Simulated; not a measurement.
# SiH2 (singlet): PBE0, B3LYP over a scan of the distance Si1–H2, cc-pVDZ, part 2 of 3

Gaussian basis; cc-pVDZ, all electrons in the functionals.

### Step 9. PBE0, 2.789 Å

in.yaml

```yaml
crystal:
  periodic: [false, false, false]
  atoms:
    - {symbol: Si, position_ang: [0.000000, -0.101076, 0.030229]}
    - {symbol: H, position_ang: [0.000000, 1.850178, -1.962540]}
    - {symbol: H, position_ang: [0.000000, 0.966228, 1.120241]}
basis:
  gaussian: {orbitals: cc-pVDZ}
magnetization: {spin_polarized: true, initial_magnetization: 0}
hamiltonian: {xc: {name: PBE0}}
output: {forces: true, orbitals: {seedname: orbitals}}
```

Command:

```
dft run in.yaml --threads 1 --pin off --events-out ev --progress --plain --max-ram 2393MiB
```

Standard output:

```text
Functional definition: PBE0
  name "PBE0"
  cite "Adamo & Barone, J. Chem. Phys. 110, 6158 (1999) doi:10.1063/1.478522"
  cite "Perdew, Burke & Ernzerhof, Phys. Rev. Lett. 77, 3865 (1996) doi:10.1103/PhysRevLett.77.3865"
  parent pbe
  parameter a = 0.25
  parameter kappa = 0.804
  parameter beta = 0.06672455060314922
  exchange = (1 - a)*pbe_x(kappa = kappa, mu = beta*pi^2/3) + a*exact_x
  correlation = pbe_c(beta = beta)
273 factors; integrals over basis functions are off by at most 1.0e-3 eV
mean field evaluation 1: about -7899.9519 eV, gradient 9.8e0 eV
mean field evaluation 2: about -7895.0295 eV, gradient 1.8e1 eV
mean field evaluation 4: about -7901.4002 eV, gradient 4.3e-1 eV
mean field evaluation 8: about -7901.4011 eV, gradient 1.1e-2 eV
mean field evaluation 16: about -7901.4432 eV, gradient 1.5e0 eV
mean field evaluation 32: about -7901.5673 eV, gradient 2.4e-2 eV
mean field evaluation 64: about -7901.5673 eV, gradient 1.5e-5 eV
mean field -7901.56729362 eV, -290.3772421660 hartree, gradient 1.5e-5 eV, S^2 0.535053; 5 other end points of the search recorded, 0 dependent functions left out
the calculation of the forces begins
reference -7901.56731666 eV, -290.3772430126 hartree; 8, 8 occupied and 20, 20 virtual orbitals, 273 factors
Total energy: -7901.56731666 eV, -290.3772430126 hartree
Atom 0 at     0.000000    -0.101076     0.030229 Å, force     0.000000     0.600472    -1.062063 eV/Å
Atom 1 at     0.000000     1.850178    -1.962540 Å, force    -0.000000    -0.837462     0.897842 eV/Å
Atom 2 at     0.000000     0.966228     1.120241 Å, force    -0.000000     0.236990     0.164221 eV/Å
Dipole moment:     0.000000    -0.186922     0.282036 e Å
```

Wall time 1.6 s (1 thread of Arm Neoverse V1, shared host).

From the report: ⟨S²⟩ of the determinant 0.535 (pure singlet: 0.00). The determinant is far from a pure spin state, so its energy mixes those of several spin states (harmless only where they are near-degenerate, as at dissociation).

From 1.526 Å: +2.732 eV.

Orbitals, density, ELF and potential are computed afterwards from the orbital file.

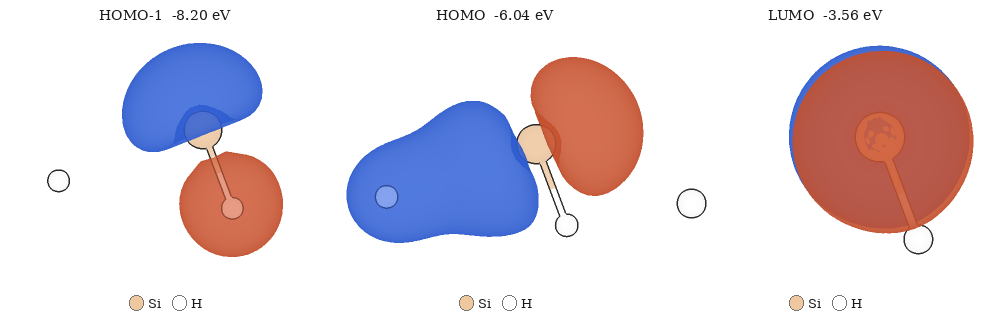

PBE0/cc-pVDZ orbitals (alpha spin) near the gap, drawn at the value that encloses 70 % of each; the two colours are the two signs.

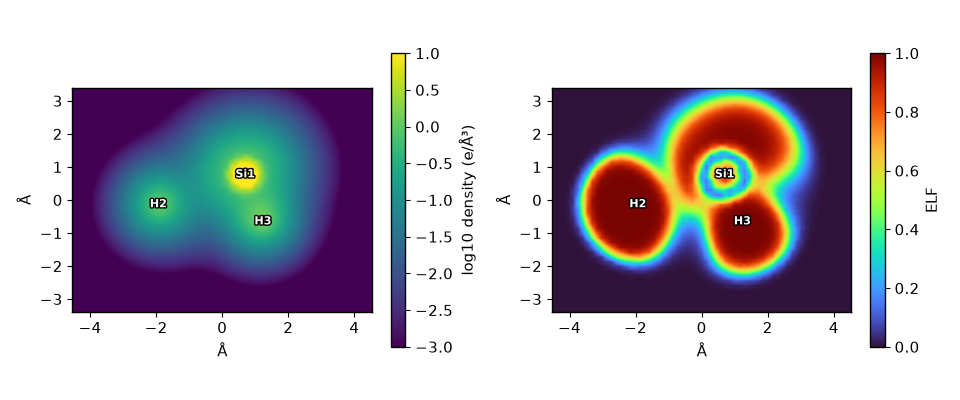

Density (left) and ELF (right) in a plane through or near 3 of the atoms.

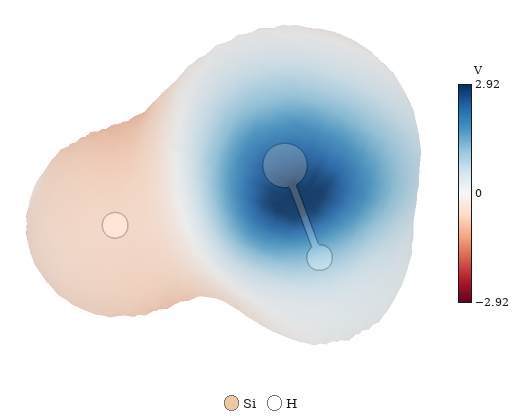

The potential that a unit positive charge feels on the 0.002 e/bohr³ surface, from -0.79 to 2.92 V.

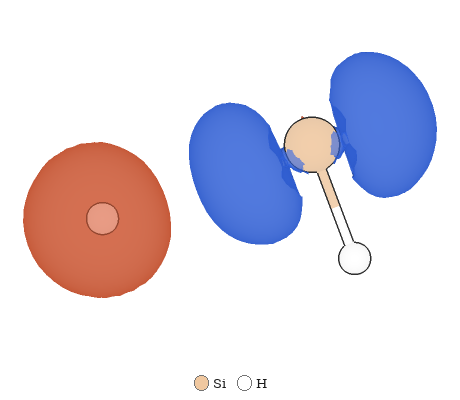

Spin density at ±0.04 e/Å³ (alpha excess blue, beta excess red).

### Step 10. PBE0, 3.293 Å

in.yaml

```yaml
crystal:
  periodic: [false, false, false]
  atoms:
    - {symbol: Si, position_ang: [0.000000, -0.112883, 0.042287]}
    - {symbol: H, position_ang: [0.000000, 2.190982, -2.310595]}
    - {symbol: H, position_ang: [0.000000, 0.954421, 1.132299]}
basis:
  gaussian: {orbitals: cc-pVDZ}
magnetization: {spin_polarized: true, initial_magnetization: 0}
hamiltonian: {xc: {name: PBE0}}
output: {orbitals: {seedname: orbitals}}
```

Same command.

Standard output, cut to the lines that bear on the results:

```text
Functional definition: PBE0
  name "PBE0"
  cite "Adamo & Barone, J. Chem. Phys. 110, 6158 (1999) doi:10.1063/1.478522"
  cite "Perdew, Burke & Ernzerhof, Phys. Rev. Lett. 77, 3865 (1996) doi:10.1103/PhysRevLett.77.3865"
  parent pbe
[...]
274 factors; integrals over basis functions are off by at most 1.0e-3 eV
[...]
mean field -7901.20618133 eV, -290.3639715340 hartree, gradient 3.6e-6 eV, S^2 0.877286; 6 other end points of the search recorded, 0 dependent functions left out
reference -7901.20620626 eV, -290.3639724500 hartree; 8, 8 occupied and 20, 20 virtual orbitals, 274 factors
Total energy: -7901.20620626 eV, -290.3639724500 hartree
```

Wall time 1.8 s (1 thread of Arm Neoverse V1, shared host).

From the report: ⟨S²⟩ of the determinant 0.877 (pure singlet: 0.00). The determinant is far from a pure spin state, so its energy mixes those of several spin states (harmless only where they are near-degenerate, as at dissociation).

From 1.526 Å: +3.093 eV.

### Step 11. PBE0, 4.139 Å

in.yaml

```yaml
crystal:
  periodic: [false, false, false]
  atoms:
    - {symbol: Si, position_ang: [0.000000, -0.132702, 0.062528]}
    - {symbol: H, position_ang: [0.000000, 2.763046, -2.894830]}
    - {symbol: H, position_ang: [0.000000, 0.934602, 1.152540]}
basis:
  gaussian: {orbitals: cc-pVDZ}
magnetization: {spin_polarized: true, initial_magnetization: 0}
hamiltonian: {xc: {name: PBE0}}
output: {forces: true, orbitals: {seedname: orbitals}}
```

Same command.

Standard output:

```text
Functional definition: PBE0
  name "PBE0"
  cite "Adamo & Barone, J. Chem. Phys. 110, 6158 (1999) doi:10.1063/1.478522"
  cite "Perdew, Burke & Ernzerhof, Phys. Rev. Lett. 77, 3865 (1996) doi:10.1103/PhysRevLett.77.3865"
  parent pbe
  parameter a = 0.25
  parameter kappa = 0.804
  parameter beta = 0.06672455060314922
  exchange = (1 - a)*pbe_x(kappa = kappa, mu = beta*pi^2/3) + a*exact_x
  correlation = pbe_c(beta = beta)
274 factors; integrals over basis functions are off by at most 1.1e-3 eV
mean field evaluation 1: about -7894.9386 eV, gradient 1.3e1 eV
mean field evaluation 2: about -7886.1838 eV, gradient 2.0e1 eV
mean field evaluation 4: about -7892.9424 eV, gradient 1.7e1 eV
mean field evaluation 8: about -7899.6077 eV, gradient 8.3e-3 eV
mean field evaluation 16: about -7900.8477 eV, gradient 1.8e0 eV
mean field evaluation 32: about -7899.6616 eV, gradient 3.6e-1 eV
mean field evaluation 64: about -7901.0830 eV, gradient 1.1e-6 eV
mean field -7901.08299563 eV, -290.3594445431 hartree, gradient 7.5e-9 eV, S^2 0.994962; 6 other end points of the search recorded, 0 dependent functions left out
the calculation of the forces begins
reference -7901.08302291 eV, -290.3594455455 hartree; 8, 8 occupied and 20, 20 virtual orbitals, 274 factors
Total energy: -7901.08302291 eV, -290.3594455455 hartree
Atom 0 at     0.000000    -0.132702     0.062528 Å, force     0.000000    -0.204522    -0.265529 eV/Å
Atom 1 at     0.000000     2.763046    -2.894830 Å, force    -0.000000    -0.028167     0.029278 eV/Å
Atom 2 at     0.000000     0.934602     1.152540 Å, force    -0.000000     0.232689     0.236251 eV/Å
Dipole moment:    -0.000000     0.028748     0.047930 e Å
```

Wall time 2.7 s (1 thread of Arm Neoverse V1, shared host).

From the report: ⟨S²⟩ of the determinant 0.995 (pure singlet: 0.00). The determinant is far from a pure spin state, so its energy mixes those of several spin states (harmless only where they are near-degenerate, as at dissociation).

From 1.526 Å: +3.216 eV.

### Step 12. PBE0, 5.175 Å

in.yaml

```yaml
crystal:
  periodic: [false, false, false]
  atoms:
    - {symbol: Si, position_ang: [0.000000, -0.156972, 0.087314]}
    - {symbol: H, position_ang: [0.000000, 3.463587, -3.610276]}
    - {symbol: H, position_ang: [0.000000, 0.910332, 1.177326]}
basis:
  gaussian: {orbitals: cc-pVDZ}
magnetization: {spin_polarized: true, initial_magnetization: 0}
hamiltonian: {xc: {name: PBE0}}
output: {forces: true, orbitals: {seedname: orbitals}}
```

The command is unchanged.

Standard output:

```text
Functional definition: PBE0
  name "PBE0"
  cite "Adamo & Barone, J. Chem. Phys. 110, 6158 (1999) doi:10.1063/1.478522"
  cite "Perdew, Burke & Ernzerhof, Phys. Rev. Lett. 77, 3865 (1996) doi:10.1103/PhysRevLett.77.3865"
  parent pbe
  parameter a = 0.25
  parameter kappa = 0.804
  parameter beta = 0.06672455060314922
  exchange = (1 - a)*pbe_x(kappa = kappa, mu = beta*pi^2/3) + a*exact_x
  correlation = pbe_c(beta = beta)
272 factors; integrals over basis functions are off by at most 1.1e-3 eV
mean field evaluation 1: about -7893.7705 eV, gradient 1.2e1 eV
mean field evaluation 2: about -7885.6400 eV, gradient 2.0e1 eV
mean field evaluation 4: about -7892.2734 eV, gradient 1.7e1 eV
mean field evaluation 8: about -7899.1163 eV, gradient 7.0e-2 eV
mean field evaluation 16: about -7900.6722 eV, gradient 2.3e0 eV
mean field evaluation 32: about -7901.0673 eV, gradient 3.0e-5 eV
mean field evaluation 64: about -7901.0671 eV, gradient 6.0e-4 eV
mean field evaluation 96: about -7901.0665 eV, gradient 1.9e-1 eV
mean field -7901.06733338 eV, -290.3588689659 hartree, gradient 8.0e-11 eV, S^2 1.005186; 6 other end points of the search recorded, 0 dependent functions left out
the calculation of the forces begins
reference -7901.06736372 eV, -290.3588700809 hartree; 8, 8 occupied and 20, 20 virtual orbitals, 272 factors
Total energy: -7901.06736372 eV, -290.3588700809 hartree
Atom 0 at     0.000000    -0.156972     0.087314 Å, force    -0.000000    -0.230708    -0.241020 eV/Å
Atom 1 at     0.000000     3.463587    -3.610276 Å, force     0.000000    -0.002607     0.002630 eV/Å
Atom 2 at     0.000000     0.910332     1.177326 Å, force    -0.000000     0.233316     0.238390 eV/Å
Dipole moment:    -0.000000     0.036951     0.038894 e Å
```

Wall time 4.3 s (1 thread of Arm Neoverse V1, shared host).

From the report: ⟨S²⟩ of the determinant 1.005 (pure singlet: 0.00). The determinant is far from a pure spin state, so its energy mixes those of several spin states (harmless only where they are near-degenerate, as at dissociation).

From 1.526 Å: +3.232 eV.

Orbitals, density, ELF and potential are computed afterwards from the orbital file.

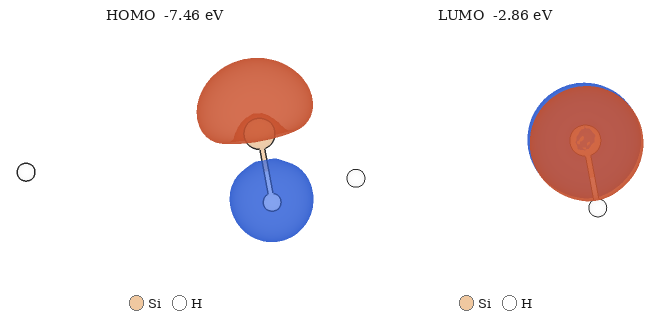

Frontier orbitals at PBE0/cc-pVDZ (alpha spin); each surface holds 70 % of the orbital's density, blue and red mark the sign.

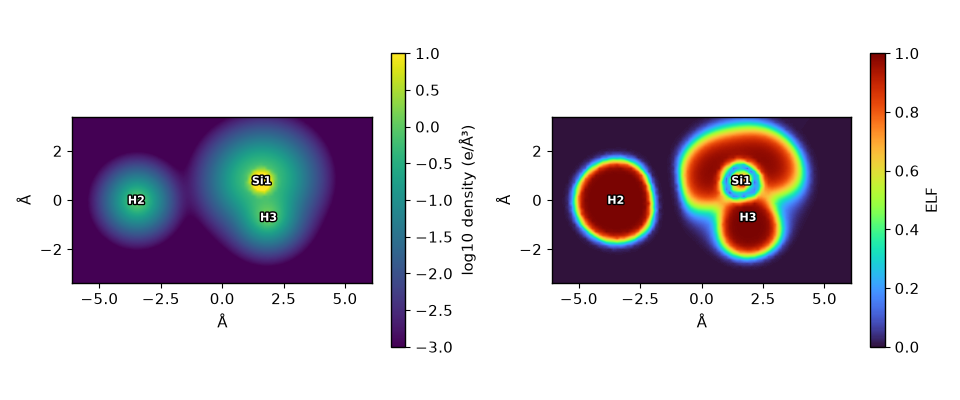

Density (left) and ELF (right) in a plane through or near 3 of the atoms.

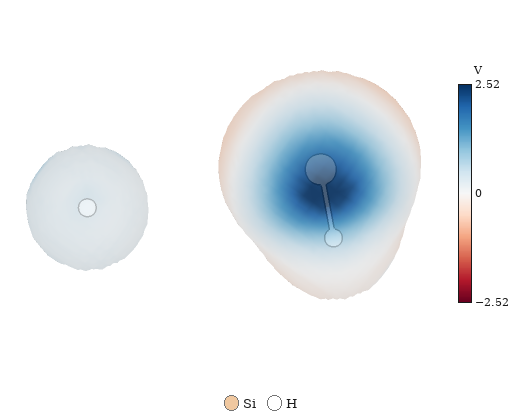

Electrostatic potential on the surface of density 0.002 e/bohr³; red is low, blue high. It runs from -0.41 to 2.52 V.

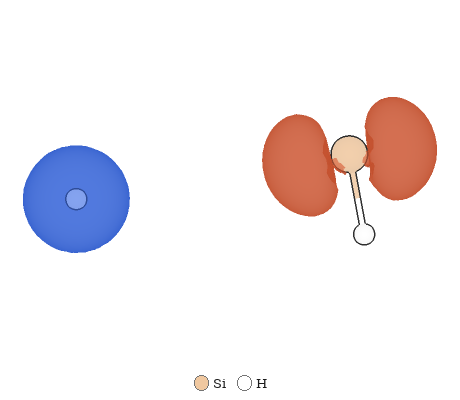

Spin density at ±0.05 e/Å³ (alpha excess blue, beta excess red).

### Step 13. B3LYP, 1.223 Å

in.yaml

```yaml
crystal:
  periodic: [false, false, false]
  atoms:
    - {symbol: Si, position_ang: [0.000000, -0.064390, -0.007238]}
    - {symbol: H, position_ang: [0.000000, 0.791252, -0.881084]}
    - {symbol: H, position_ang: [0.000000, 1.002914, 1.082774]}
basis:
  gaussian: {orbitals: cc-pVDZ}
magnetization: {spin_polarized: true, initial_magnetization: 0}
hamiltonian: {xc: {name: B3LYP}}
```

The command is unchanged.

Standard output, cut to the lines that bear on the results:

```text
Functional definition: B3LYP
  name "B3LYP"
  cite "Stephens, Devlin, Chabalowski & Frisch, J. Phys. Chem. 98, 11623 (1994) doi:10.1021/j100096a001"
  cite "Becke, Phys. Rev. A 38, 3098 (1988) doi:10.1103/PhysRevA.38.3098"
  cite "Lee, Yang & Parr, Phys. Rev. B 37, 785 (1988) doi:10.1103/PhysRevB.37.785"
  cite "Vosko, Wilk & Nusair, Can. J. Phys. 58, 1200 (1980) doi:10.1139/p80-159"
[...]
271 factors; integrals over basis functions are off by at most 1.1e-3 eV
[...]
mean field -7907.25863977 eV, -290.5863952790 hartree, gradient 8.0e-6 eV, S^2 0.000000; 1 other end points of the search recorded, 0 dependent functions left out
reference -7907.25881770 eV, -290.5864018181 hartree; 8, 8 occupied and 20, 20 virtual orbitals, 271 factors
Total energy: -7907.25881770 eV, -290.5864018181 hartree
```

Run time: 0.62 s. Hardware: 1 thread of Arm Neoverse V1, shared host.

From the report: ⟨S²⟩ of the determinant 0.000 (pure singlet: 0.00).

### Step 14. B3LYP, 1.341 Å

in.yaml

```yaml
crystal:
  periodic: [false, false, false]
  atoms:
    - {symbol: Si, position_ang: [0.000000, -0.067154, -0.004415]}
    - {symbol: H, position_ang: [0.000000, 0.871043, -0.962573]}
    - {symbol: H, position_ang: [0.000000, 1.000150, 1.085597]}
basis:
  gaussian: {orbitals: cc-pVDZ}
magnetization: {spin_polarized: true, initial_magnetization: 0}
hamiltonian: {xc: {name: B3LYP}}
```

Launched as before.

Standard output, cut to the lines that bear on the results:

```text
Functional definition: B3LYP
  name "B3LYP"
  cite "Stephens, Devlin, Chabalowski & Frisch, J. Phys. Chem. 98, 11623 (1994) doi:10.1021/j100096a001"
  cite "Becke, Phys. Rev. A 38, 3098 (1988) doi:10.1103/PhysRevA.38.3098"
  cite "Lee, Yang & Parr, Phys. Rev. B 37, 785 (1988) doi:10.1103/PhysRevB.37.785"
  cite "Vosko, Wilk & Nusair, Can. J. Phys. 58, 1200 (1980) doi:10.1139/p80-159"
[...]
271 factors; integrals over basis functions are off by at most 1.1e-3 eV
[...]
mean field -7908.05736855 eV, -290.6157480204 hartree, gradient 6.4e-6 eV, S^2 0.000000; 1 other end points of the search recorded, 0 dependent functions left out
reference -7908.05754858 eV, -290.6157546362 hartree; 8, 8 occupied and 20, 20 virtual orbitals, 271 factors
Total energy: -7908.05754858 eV, -290.6157546362 hartree
```

Run time: 0.6 s. Hardware: 1 thread of Arm Neoverse V1, shared host.

From the report: ⟨S²⟩ of the determinant 0.000 (pure singlet: 0.00).

### Step 15. B3LYP, 1.526 Å

in.yaml

```yaml
crystal:
  periodic: [false, false, false]
  atoms:
    - {symbol: Si, position_ang: [0.000000, -0.071477, 0.000000]}
    - {symbol: H, position_ang: [0.000000, 0.995827, -1.090012]}
    - {symbol: H, position_ang: [0.000000, 0.995827, 1.090012]}
basis:
  gaussian: {orbitals: cc-pVDZ}
magnetization: {spin_polarized: true, initial_magnetization: 0}
hamiltonian: {xc: {name: B3LYP}}
```

Same command.

Standard output, cut to the lines that bear on the results:

```text
Functional definition: B3LYP
  name "B3LYP"
  cite "Stephens, Devlin, Chabalowski & Frisch, J. Phys. Chem. 98, 11623 (1994) doi:10.1021/j100096a001"
  cite "Becke, Phys. Rev. A 38, 3098 (1988) doi:10.1103/PhysRevA.38.3098"
  cite "Lee, Yang & Parr, Phys. Rev. B 37, 785 (1988) doi:10.1103/PhysRevB.37.785"
  cite "Vosko, Wilk & Nusair, Can. J. Phys. 58, 1200 (1980) doi:10.1139/p80-159"
[...]
271 factors; integrals over basis functions are off by at most 1.3e-3 eV
[...]
mean field -7908.44511587 eV, -290.6299974717 hartree, gradient 9.7e-6 eV, S^2 0.000000; 1 other end points of the search recorded, 0 dependent functions left out
reference -7908.44529527 eV, -290.6300040644 hartree; 8, 8 occupied and 20, 20 virtual orbitals, 271 factors
Total energy: -7908.44529527 eV, -290.6300040644 hartree
```

It took 0.6 s on 1 thread of Arm Neoverse V1, shared host.

From the report: ⟨S²⟩ of the determinant 0.000 (pure singlet: 0.00).

### Step 16. B3LYP, 1.673 Å

in.yaml

```yaml
crystal:
  periodic: [false, false, false]
  atoms:
    - {symbol: Si, position_ang: [0.000000, -0.074932, 0.003528]}
    - {symbol: H, position_ang: [0.000000, 1.095541, -1.191848]}
    - {symbol: H, position_ang: [0.000000, 0.992372, 1.093540]}
basis:
  gaussian: {orbitals: cc-pVDZ}
magnetization: {spin_polarized: true, initial_magnetization: 0}
hamiltonian: {xc: {name: B3LYP}}
```

The command is unchanged.

Standard output, cut to the lines that bear on the results:

```text
Functional definition: B3LYP
  name "B3LYP"
  cite "Stephens, Devlin, Chabalowski & Frisch, J. Phys. Chem. 98, 11623 (1994) doi:10.1021/j100096a001"
  cite "Becke, Phys. Rev. A 38, 3098 (1988) doi:10.1103/PhysRevA.38.3098"
  cite "Lee, Yang & Parr, Phys. Rev. B 37, 785 (1988) doi:10.1103/PhysRevB.37.785"
  cite "Vosko, Wilk & Nusair, Can. J. Phys. 58, 1200 (1980) doi:10.1139/p80-159"
[...]
272 factors; integrals over basis functions are off by at most 1.1e-3 eV
[...]
mean field -7908.34242548 eV, -290.6262236692 hartree, gradient 1.9e-5 eV, S^2 0.000000; 1 other end points of the search recorded, 0 dependent functions left out
reference -7908.34260954 eV, -290.6262304334 hartree; 8, 8 occupied and 20, 20 virtual orbitals, 272 factors
Total energy: -7908.34260954 eV, -290.6262304334 hartree
```

It took 0.54 s on 1 thread of Arm Neoverse V1, shared host.

From the report: ⟨S²⟩ of the determinant 0.000 (pure singlet: 0.00).

From 1.526 Å: +0.103 eV.

### Step 17. B3LYP, 1.850 Å

in.yaml

```yaml
crystal:
  periodic: [false, false, false]
  atoms:
    - {symbol: Si, position_ang: [0.000000, -0.079078, 0.007763]}
    - {symbol: H, position_ang: [0.000000, 1.215228, -1.314081]}
    - {symbol: H, position_ang: [0.000000, 0.988226, 1.097775]}
basis:
  gaussian: {orbitals: cc-pVDZ}
magnetization: {spin_polarized: true, initial_magnetization: 0}
hamiltonian: {xc: {name: B3LYP}}
```

Launched as before.

Standard output, cut to the lines that bear on the results:

```text
Functional definition: B3LYP
  name "B3LYP"
  cite "Stephens, Devlin, Chabalowski & Frisch, J. Phys. Chem. 98, 11623 (1994) doi:10.1021/j100096a001"
  cite "Becke, Phys. Rev. A 38, 3098 (1988) doi:10.1103/PhysRevA.38.3098"
  cite "Lee, Yang & Parr, Phys. Rev. B 37, 785 (1988) doi:10.1103/PhysRevB.37.785"
  cite "Vosko, Wilk & Nusair, Can. J. Phys. 58, 1200 (1980) doi:10.1139/p80-159"
[...]
272 factors; integrals over basis functions are off by at most 1.2e-3 eV
[...]
mean field -7907.99272162 eV, -290.6133722895 hartree, gradient 1.8e-5 eV, S^2 0.000000; 1 other end points of the search recorded, 0 dependent functions left out
reference -7907.99291133 eV, -290.6133792614 hartree; 8, 8 occupied and 20, 20 virtual orbitals, 272 factors
Total energy: -7907.99291133 eV, -290.6133792614 hartree
```

Run time: 0.6 s. Hardware: 1 thread of Arm Neoverse V1, shared host.

From the report: ⟨S²⟩ of the determinant 0.000 (pure singlet: 0.00).

From 1.526 Å: +0.452 eV.

### Step 18. B3LYP, 2.123 Å

in.yaml

```yaml
crystal:
  periodic: [false, false, false]
  atoms:
    - {symbol: Si, position_ang: [0.000000, -0.085474, 0.014294]}
    - {symbol: H, position_ang: [0.000000, 1.399830, -1.502611]}
    - {symbol: H, position_ang: [0.000000, 0.981830, 1.104306]}
basis:
  gaussian: {orbitals: cc-pVDZ}
magnetization: {spin_polarized: true, initial_magnetization: 0}
hamiltonian: {xc: {name: B3LYP}}
```

Same command.

Standard output, cut to the lines that bear on the results:

```text
Functional definition: B3LYP
  name "B3LYP"
  cite "Stephens, Devlin, Chabalowski & Frisch, J. Phys. Chem. 98, 11623 (1994) doi:10.1021/j100096a001"
  cite "Becke, Phys. Rev. A 38, 3098 (1988) doi:10.1103/PhysRevA.38.3098"
  cite "Lee, Yang & Parr, Phys. Rev. B 37, 785 (1988) doi:10.1103/PhysRevB.37.785"
  cite "Vosko, Wilk & Nusair, Can. J. Phys. 58, 1200 (1980) doi:10.1139/p80-159"
[...]
272 factors; integrals over basis functions are off by at most 1.5e-3 eV
[...]
mean field -7907.28274788 eV, -290.5872812357 hartree, gradient 1.0e-5 eV, S^2 0.000000; 1 other end points of the search recorded, 0 dependent functions left out
reference -7907.28294102 eV, -290.5872883336 hartree; 8, 8 occupied and 20, 20 virtual orbitals, 272 factors
Total energy: -7907.28294102 eV, -290.5872883336 hartree
```

It took 0.57 s on 1 thread of Arm Neoverse V1, shared host.

From the report: ⟨S²⟩ of the determinant 0.000 (pure singlet: 0.00).

From 1.526 Å: +1.162 eV.

### Step 19. B3LYP, 2.461 Å

in.yaml

```yaml
crystal:
  periodic: [false, false, false]
  atoms:
    - {symbol: Si, position_ang: [0.000000, -0.093392, 0.022381]}
    - {symbol: H, position_ang: [0.000000, 1.628385, -1.736028]}
    - {symbol: H, position_ang: [0.000000, 0.973912, 1.112393]}
basis:
  gaussian: {orbitals: cc-pVDZ}
magnetization: {spin_polarized: true, initial_magnetization: 0}
hamiltonian: {xc: {name: B3LYP}}
```

Launched as before.

Standard output, cut to the lines that bear on the results:

```text
Functional definition: B3LYP
  name "B3LYP"
  cite "Stephens, Devlin, Chabalowski & Frisch, J. Phys. Chem. 98, 11623 (1994) doi:10.1021/j100096a001"
  cite "Becke, Phys. Rev. A 38, 3098 (1988) doi:10.1103/PhysRevA.38.3098"
  cite "Lee, Yang & Parr, Phys. Rev. B 37, 785 (1988) doi:10.1103/PhysRevB.37.785"
  cite "Vosko, Wilk & Nusair, Can. J. Phys. 58, 1200 (1980) doi:10.1139/p80-159"
[...]
272 factors; integrals over basis functions are off by at most 1.0e-3 eV
[...]
mean field -7906.40491669 eV, -290.5550215347 hartree, gradient 1.6e-6 eV, S^2 0.000000; 2 other end points of the search recorded, 0 dependent functions left out
reference -7906.40511597 eV, -290.5550288580 hartree; 8, 8 occupied and 20, 20 virtual orbitals, 272 factors
Total energy: -7906.40511597 eV, -290.5550288580 hartree
```

Wall time 0.66 s (1 thread of Arm Neoverse V1, shared host).

From the report: ⟨S²⟩ of the determinant 0.000 (pure singlet: 0.00).

From 1.526 Å: +2.040 eV.

(Part 2 of 3 ends here.)
